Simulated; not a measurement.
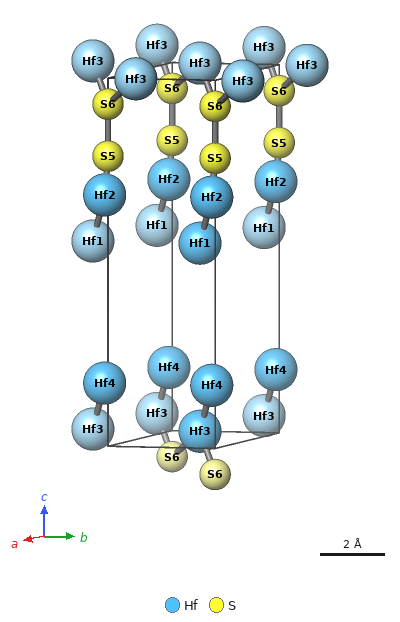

Fig. 1: The input geometry (ball-and-stick view of the cell of the calculation, set on other vectors, seen at an oblique angle; neighbours outside the cell are drawn fainter; atoms are numbered from 1 in the order of the input). An atom can appear more than once, as a periodic image.

# Run report: Hf2S, single-point calculation

The run: single-point calculation of Hf2S (P1, 6 atoms in the cell). Method and program: DFT PBEsol, scalar-relativistic, plane waves, PAW, no spin polarisation.

The structure derives from a Materials Project entry. It belongs to a series of runs on one base structure; here: input fault: Cartesian positions typed as fractional ones. Figures and captions count atoms from 1; the log counts them from 0 in places.

### What the program printed
```
Engine: dft, aarch64-unknown-linux-gnu
Pseudopotentials: kind: paw
Pseudopotential: Hf, paw, valence charge 26, recommended cutoff 420 eV (normal), Hf.paw
Pseudopotential: S, paw, valence charge 6, recommended cutoff 420 eV (normal), S.paw
Functional definition: PBEsol
  exchange = pbesol_x
  correlation = pbesol_c
Crystal: 6 atoms, lattice volume = 115.537 Å³
Basis set: ecut = 420 eV, 2271 PW (Γ), exchange–correlation on 48×48×160 points (8 copies of the dense FFT grid, shifted against one another)
Bands: 70, of which v1, the nominal top of the filled ones, is band 58 counted from 1 (57 counted from 0)
Symmetry: 1 space group operations
Space group: P1 (ITA 1), of the structure as read, at distance tolerance 4.9e-5 Å
k-points: 40 of 72 (time reversal used)
Non-local potential: Hf, projectors of the file, l = 0: 3, l = 1: 2, l = 2: 2, l = 3: 3
Non-local potential: S, projectors of the file, l = 0: 2, l = 1: 2, l = 2: 2
PAW form: soft (Blöchl's): semilocal exchange-correlation on the pseudo side does not see the compensation charge
PAW frozen core: Hf, regenerated for the run's functional, and the local potential with it (the file was generated under x = pbe(κ = 0.804, μ = 0.2195149727645171), c = pbe(β = 0.06672455060314922))
PAW frozen core: S, regenerated for the run's functional, and the local potential with it (the file was generated under x = pbe(κ = 0.804, μ = 0.2195149727645171), c = pbe(β = 0.06672455060314922))
PAW one-centre angular grid: Hf, 590 points (default); XC on 64 Gauss nodes
PAW one-centre angular grid: S, 110 points (default); XC on 64 Gauss nodes
Initial density: superposition of atomic densities (neutral atoms: chi_scale 0, normalization atom), corrected by the library's trained network
Initial wavefunctions: pseudopotential atomic-orbital guess
Functional: x = pbesol(κ = 0.804, μ = 0.12345679012345678), c = pbesol(β = 0.046)
SCF iter   1: F=—  HF=-76683.672381 eV  |F-HF|=—  |Δ(HF+E_count)|=         —  Δρ=3.94e0  dr2=7.35e4  ethr=1.77e-3  ⟨swp⟩=93.0  Hψ=151415  notcnv=96  defer=1054
preconditioner: auto → LDOS  [metal: Δε(μ)=0.007 eV  Ē_g=22.685 eV  σ=0.100 eV  W_gap=0.04  n_scr=52 (ndim 8)  ℏωp=23.0 eV  f_vac=0.301  D(μ)=4.26/eV (n_scr^D=38)  β→1.0]
SCF iter   2: F=—  HF=-144278.052326 eV  |F-HF|=—  |Δ(HF+E_count)|=    6.76e4  Δρ=5.23e0  dr2=1.25e5  ethr=1.77e-3  ⟨swp⟩=46.0  Hψ=176150  notcnv=2340  defer=460
SCF iter   3: F=—  HF=-106211.502253 eV  |F-HF|=—  |Δ(HF+E_count)|=    3.81e4  Δρ=4.18e0  dr2=1.21e5  ethr=1.77e-3  ⟨swp⟩=46.0  Hψ=153425  notcnv=2097  defer=461
SCF iter   4: F=—  HF=-73747.086295 eV  |F-HF|=—  |Δ(HF+E_count)|=    3.25e4  Δρ=3.35e0  dr2=5.11e4  ethr=1.77e-3  ⟨swp⟩=44.1  Hψ=124881  notcnv=23  defer=461
SCF iter   5: F=—  HF=-67044.193255 eV  |F-HF|=—  |Δ(HF+E_count)|=    6.70e3  Δρ=1.46e0  dr2=5.65e3  ethr=1.77e-3  ⟨swp⟩=25.2  Hψ=79467  notcnv=0  defer=432
SCF iter   6: F=—  HF=-65307.705781 eV  |F-HF|=—  |Δ(HF+E_count)|=    1.74e3  Δρ=9.68e-1  dr2=3.12e3  ethr=1.77e-3  ⟨swp⟩=19.8  Hψ=30026  notcnv=0  defer=371
SCF iter   7: F=—  HF=-65152.751562 eV  |F-HF|=—  |Δ(HF+E_count)|=    1.55e2  Δρ=1.74e0  dr2=1.93e4  ethr=1.77e-3  ⟨swp⟩=21.5  Hψ=54526  notcnv=0  defer=402  recentre
SCF iter   8: F=—  HF=-64453.837165 eV  |F-HF|=—  |Δ(HF+E_count)|=    6.99e2  Δρ=5.54e-1  dr2=9.25e2  ethr=1.77e-3  ⟨swp⟩=20.2  Hψ=41346  notcnv=0  defer=229
SCF iter   9: F=—  HF=-66339.283369 eV  |F-HF|=—  |Δ(HF+E_count)|=    1.89e3  Δρ=2.12e0  dr2=3.56e4  ethr=1.77e-3  ⟨swp⟩=25.1  Hψ=55617  notcnv=0  defer=454  recentre
SCF iter  10: F=—  HF=-64449.679451 eV  |F-HF|=—  |Δ(HF+E_count)|=    1.89e3  Δρ=5.99e-1  dr2=1.81e3  ethr=1.77e-3  ⟨swp⟩=21.0  Hψ=51741  notcnv=0  defer=160
SCF iter  11: F=—  HF=-64593.823357 eV  |F-HF|=—  |Δ(HF+E_count)|=    1.44e2  Δρ=7.25e-1  dr2=3.69e3  ethr=1.77e-3  ⟨swp⟩=14.3  Hψ=24774  notcnv=0  defer=216
SCF iter  12: F=—  HF=-64224.871956 eV  |F-HF|=—  |Δ(HF+E_count)|=    3.69e2  Δρ=4.11e-1  dr2=9.57e2  ethr=1.77e-3  ⟨swp⟩=13.3  Hψ=19084  notcnv=0  defer=228
SCF iter  13: F=—  HF=-64157.171668 eV  |F-HF|=—  |Δ(HF+E_count)|=    6.77e1  Δρ=3.16e-1  dr2=2.58e2  ethr=1.77e-3  ⟨swp⟩=14.2  Hψ=19765  notcnv=0  defer=200
SCF iter  14: F=—  HF=-64115.194531 eV  |F-HF|=—  |Δ(HF+E_count)|=    4.20e1  Δρ=2.21e-1  dr2=9.08e1  ethr=1.77e-3  ⟨swp⟩=11.3  Hψ=13783  notcnv=0  defer=205
SCF iter  15: F=—  HF=-64091.495220 eV  |F-HF|=—  |Δ(HF+E_count)|=    2.37e1  Δρ=1.05e-1  dr2=5.86e1  ethr=1.77e-3  ⟨swp⟩=12.6  Hψ=15867  notcnv=0  defer=198
SCF iter  16: F=—  HF=-64103.591630 eV  |F-HF|=—  |Δ(HF+E_count)|=    1.21e1  Δρ=1.61e-1  dr2=2.23e2  ethr=1.77e-3  ⟨swp⟩=11.5  Hψ=12275  notcnv=0  defer=177  recentre
SCF iter  17: F=—  HF=-64094.958615 eV  |F-HF|=—  |Δ(HF+E_count)|=    8.63e0  Δρ=1.02e-1  dr2=7.69e1  ethr=1.77e-3  ⟨swp⟩=13.6  Hψ=20593  notcnv=0  defer=168
SCF iter  18: F=—  HF=-64088.540981 eV  |F-HF|=—  |Δ(HF+E_count)|=    6.42e0  Δρ=5.99e-2  dr2=2.32e1  ethr=1.77e-3  ⟨swp⟩=8.5  Hψ=7825  notcnv=0  defer=160
SCF iter  19: F=—  HF=-64085.856856 eV  |F-HF|=—  |Δ(HF+E_count)|=    2.68e0  Δρ=1.80e-2  dr2=9.07e-1  ethr=1.77e-3  ⟨swp⟩=9.1  Hψ=8086  notcnv=0  defer=146
SCF iter  20: F=—  HF=-64085.673554 eV  |F-HF|=—  |Δ(HF+E_count)|=   1.83e-1  Δρ=4.09e-3  dr2=1.86e-2  ethr=7.82e-4  ⟨swp⟩=5.3  Hψ=5340  notcnv=0  defer=141
SCF iter  21: F=—  HF=-64085.675786 eV  |F-HF|=—  |Δ(HF+E_count)|=   2.23e-3  Δρ=1.48e-3  dr2=3.47e-3  ethr=1.61e-5  ⟨swp⟩=3.6  Hψ=6336  notcnv=0  defer=133
SCF iter  22: F=—  HF=-64085.675344 eV  |F-HF|=—  |Δ(HF+E_count)|=   4.42e-4  Δρ=4.98e-4  dr2=7.95e-4  ethr=2.99e-6  ⟨swp⟩=2.5  Hψ=5075  notcnv=0  defer=128
SCF iter  23: F=—  HF=-64085.675342 eV  |F-HF|=—  |Δ(HF+E_count)|=   2.03e-6  Δρ=2.35e-4  dr2=1.23e-4  ethr=6.85e-7  ⟨swp⟩=2.7  Hψ=4418  notcnv=0  defer=128
SCF iter  24: F=—  HF=-64085.675330 eV  |F-HF|=—  |Δ(HF+E_count)|=   1.19e-5  Δρ=1.11e-4  dr2=6.87e-5  ethr=1.06e-7  ⟨swp⟩=3.1  Hψ=4812  notcnv=0  defer=126
SCF iter  25: F=—  HF=-64085.675300 eV  |F-HF|=—  |Δ(HF+E_count)|=   2.99e-5  Δρ=4.34e-5  dr2=4.79e-6  ethr=5.92e-8  ⟨swp⟩=2.2  Hψ=3617  notcnv=0  defer=126
SCF iter  26: F=—  HF=-64085.675302 eV  |F-HF|=—  |Δ(HF+E_count)|=   1.66e-6  Δρ=1.26e-5  dr2=4.28e-7  ethr=4.13e-9  ⟨swp⟩=3.7  Hψ=6258  notcnv=0  defer=126
SCF iter  27: F=-64085.675302 eV  HF=-64085.675302 eV  |F-HF|=4.83e-8  |Δ(HF+E_count)|=   5.81e-8  Δρ=5.96e-6  dr2=5.02e-8  ethr=8.62e-11  ⟨swp⟩=23.1  Hψ=29644  notcnv=0
SCF 1 converged in 27 iterations: F = -64085.675302 eV  dr2 = 5.02e-8
  greatest PAW one-centre occupation: 0.998 electrons in one spin orbital (limit 2), on the Hf atom at site 1 (counted from 0), in its partial waves of l = 3
```

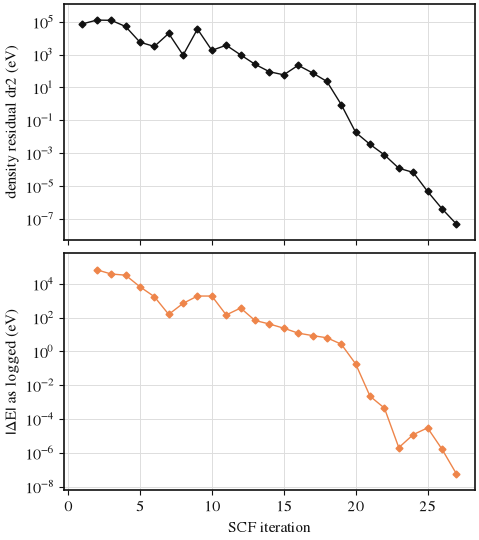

Fig. 2: Convergence of the self-consistent field: density residual dr2 and size of the energy change against the SCF iteration. The residual falls unevenly and jumps up by a factor of two or more 4 times on the way down.

```
SCF converged after 27 iterations
Free energy (F): -64085.675302 eV
Harris-Foulkes:  -64085.675302 eV  (|F-HF|=4.83e-8)
Internal energy: -64085.648608 eV  (E = F + TS)
E sigma→0 (E₀):  -64085.661955 eV
Entropy (-TS):   -0.026694 eV (-4.449 meV/atom)
Fermi energy:    17.059330 eV
--- Per-component energies (eV) ---
  E_band       = -87.349028
  E_kinetic    = 2100.159003
  E_local      = -30696.206375  (includes V_loc(G=0)·N_el)
  E_nonlocal   = -4862.627193
  E_hartree    = 14552.997166
  E_xc         = -1430.310681
  E_vxc        = -1299.146353  (∫ρ·V_xc dr)
  E_paw        = -28451.192489  (= ΣΔE_a)
  E_vpaw       = 5564.479771  (= ΣTr[D̂ρ^β])
  E_aug_tail   = -0.000002  (compensation charges beyond the density's cutoff)
  E_ewald      = -15303.596301
  E_core_change = 5.128265  (= ΣΔE_core)
  E_smearing   = -0.026694  (= −TS)
  E_closure    = -0.000000  (closes the sum)
  Σ components = -64085.675302   (vs F -64085.675302, Δ=0.00e0)
--- Forces (eV/Å), atoms counted from 1 ---
  atom   1  Hf    -6.96639957     0.47129810   -12.00559460
  atom   2  Hf    23.51644247   -28.48177232  -212.96594630
  atom   3  Hf   -38.90149727    -2.05465250    26.71688891
  atom   4  Hf     7.14897020    -0.45172278    13.87319961
  atom   5  S    -15.98838278    27.91106142   205.62464001
  atom   6  S     31.19071127     2.60582146   -21.24379447
  max |Σ_I F_I| component: 6.07e-4 eV/Å
--- Stress (GPa, compression-positive) ---
       63.923112      -0.714483     -49.990805
       -0.714482      -3.900198      40.858237
      -49.990798      40.858234     541.565099
  P = ⅓ Tr σ = 200.5293 GPa (2005.293 kbar)
--- Band table (eV; the first three rows and the last of 40) ---
  k-point 0: bands = ["-48.0860", "-45.4305", "-44.6106", "-44.0317", "-20.5787", "-17.1812", "-15.6653", "-15.3512", "-15.0128", "-13.4078", "-13.3186", "-13.1979", "-12.9776", "-12.2316", "-12.1406", "-10.5858", "-1.5001", "2.4661", "2.4917", "2.7121", "3.5307", "3.5357", "4.4543", "4.4998", "4.9098", "5.0410", "5.2214", "5.3653", "5.3802", "5.3909", "5.4013", "5.4121", "5.4256", "5.4291", "5.4643", "5.4885", "5.4909", "5.4971", "5.5060", "5.5185", "5.5496", "5.8641", "5.8711", "6.0831", "6.1171", "6.9196", "10.2241", "10.7042", "11.0076", "12.1298", "12.8450", "13.1181", "13.4521", "14.6273", "15.4271", "15.7860", "16.2838", "16.4904", "16.6938", "17.0320", "18.1623", "19.0992", "19.2435", "19.4100", "19.6076", "19.8173", "21.1307", "21.5857", "22.0747", "22.1639"]
  k-point 1: bands = ["-48.0859", "-45.4305", "-44.6105", "-44.0317", "-20.5785", "-17.1811", "-15.6651", "-15.3511", "-15.0126", "-13.4078", "-13.3186", "-13.1979", "-12.9776", "-12.2316", "-12.1406", "-10.5858", "-1.5000", "2.4662", "2.4919", "2.7122", "3.5307", "3.5358", "4.4543", "4.4998", "4.9099", "5.0411", "5.2215", "5.3654", "5.3802", "5.3909", "5.4011", "5.4122", "5.4256", "5.4292", "5.4642", "5.4885", "5.4909", "5.4971", "5.5061", "5.5185", "5.5496", "5.8641", "5.8711", "6.0831", "6.1172", "6.9165", "10.2404", "10.7057", "11.0119", "12.1543", "12.8872", "12.9940", "13.3922", "14.7244", "15.3867", "15.8100", "16.3423", "16.5582", "16.6870", "17.1531", "18.1617", "18.5039", "19.1666", "19.4276", "19.8173", "19.9895", "21.3642", "21.5751", "21.8778", "22.2074"]
  k-point 2: bands = ["-48.0824", "-45.4246", "-44.6067", "-44.0291", "-20.5724", "-17.1729", "-15.6845", "-15.3668", "-15.0936", "-13.5312", "-13.3274", "-13.2087", "-13.0481", "-12.2889", "-12.1433", "-10.5867", "-1.3556", "2.4603", "2.4761", "2.7170", "3.5329", "3.5382", "4.4614", "4.4917", "4.9223", "5.0438", "5.2217", "5.3666", "5.3790", "5.3936", "5.4047", "5.4124", "5.4313", "5.4336", "5.4583", "5.4864", "5.4955", "5.5012", "5.5078", "5.5191", "5.5406", "5.8644", "5.8694", "6.0875", "6.1118", "7.1671", "9.9520", "10.6419", "10.9462", "12.3435", "12.6360", "13.3159", "13.8542", "14.7631", "15.4917", "15.9425", "16.2255", "16.4226", "16.9901", "17.1295", "18.2614", "19.0544", "19.2977", "19.4108", "19.8880", "20.1522", "20.9875", "21.5010", "21.9707", "22.7532"]
  k-point 39: bands = ["-48.0637", "-45.3700", "-44.6042", "-44.0582", "-20.5989", "-17.2264", "-16.0082", "-15.8019", "-15.1120", "-13.5828", "-13.2872", "-13.2611", "-13.0681", "-12.3633", "-12.1558", "-10.6134", "-0.8914", "2.3987", "2.4746", "2.7187", "3.5279", "3.5490", "4.4679", "4.4840", "4.9915", "5.0001", "5.2276", "5.3770", "5.3795", "5.3985", "5.4218", "5.4299", "5.4420", "5.4470", "5.4608", "5.4728", "5.4974", "5.5024", "5.5280", "5.5335", "5.5404", "5.8544", "5.8771", "6.0935", "6.1061", "8.0323", "9.0083", "10.2689", "11.4385", "12.5338", "13.5178", "14.4811", "14.8497", "15.4551", "15.9647", "16.3411", "16.8363", "17.4926", "17.9685", "18.3326", "18.5643", "19.2471", "19.5897", "20.0642", "20.1759", "21.1823", "21.8539", "21.9157", "22.0425", "22.6010"]
```

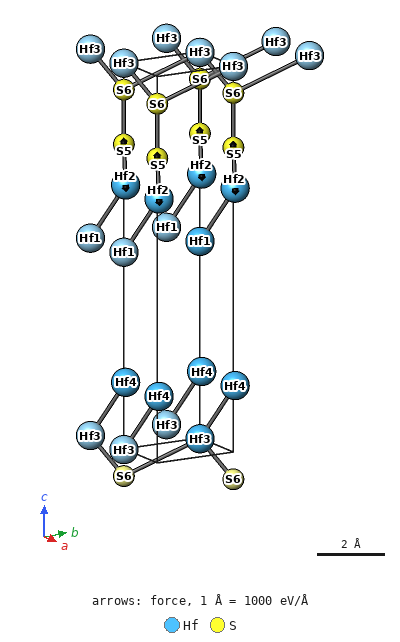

Fig. 3: Forces on the atoms as black arrows (ball-and-stick view of the cell of the calculation, set on other vectors, seen slightly off an axis; neighbours outside the cell are drawn fainter; atoms are numbered from 1 in the order of the input); the smallest are left out. The largest act on Hf2 (216.15 eV/Å); S5 (208.13 eV/Å). The geometry is not a stationary point of this energy.

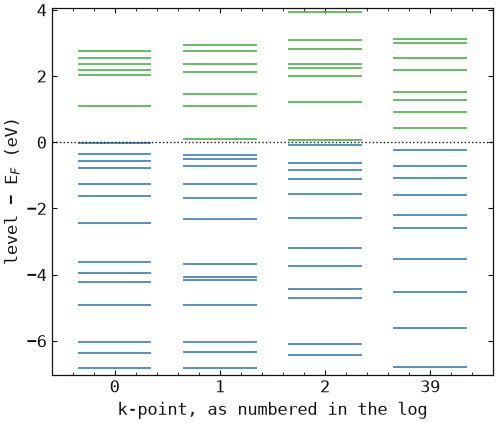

Fig. 4: Kohn–Sham levels near the Fermi level (dotted) at the few k-points that the log prints; levels within 0.02 eV of each other stand side by side. The system is metallic on the full mesh.

This output came from the following input.

### The input
```yaml
crystal:
  lattice:
    - [3.3742737662, 0.0, 0.0]
    - [-1.6871368831, 2.9222068008, 0.0]
    - [0.0, 0.0, 11.71740703]
  atoms:
    - { symbol: Hf, position: [1.6871, 0.9741, 10.5435] }
    - { symbol: Hf, position: [0.0, 1.9481, 4.6848] }
    - { symbol: Hf, position: [1.6871, 0.9741, 7.0327] }
    - { symbol: Hf, position: [0.0, 1.9481, 1.1739] }
    - { symbol: S, position: [0.0, 0.0, 8.7881] }
    - { symbol: S, position: [0.0, 0.0, 2.9294] }
basis:
  ecutwfc: 420
kpoints:
  mp_grid: { grid: [6, 6, 2] }
hamiltonian:
  xc: pbesol
scf:
  occupations: { method: gaussian, width: 0.1 }
  max_iter: 65
output:
  forces: true
  stress: true
  eigenvalues: true
```

Command:
```bash
dft run input.yaml --threads 1 --pin off --max-ram 2560MiB --backend cpu --events-out ev --progress --plain --runs-dir out
```

### Key numbers

- outcome: converged
- space group (tolerance 0.01 Å): P1 (1)
- electrons treated: 116
- free energy: −64085.6753 eV
- Fermi energy: 17.059 eV
- gap on the k-point mesh: none (metallic)
- pressure: 200.53 GPa
- largest force (length of the vector): 216.145 eV/Å
- hardware: 1 thread of Arm Neoverse V2, 24 GiB of memory available, shared host
- wall time: 6.9 min
- peak memory: 0.5 GiB

### Remarks

Spin–orbit coupling is left out, which matters for Hf.
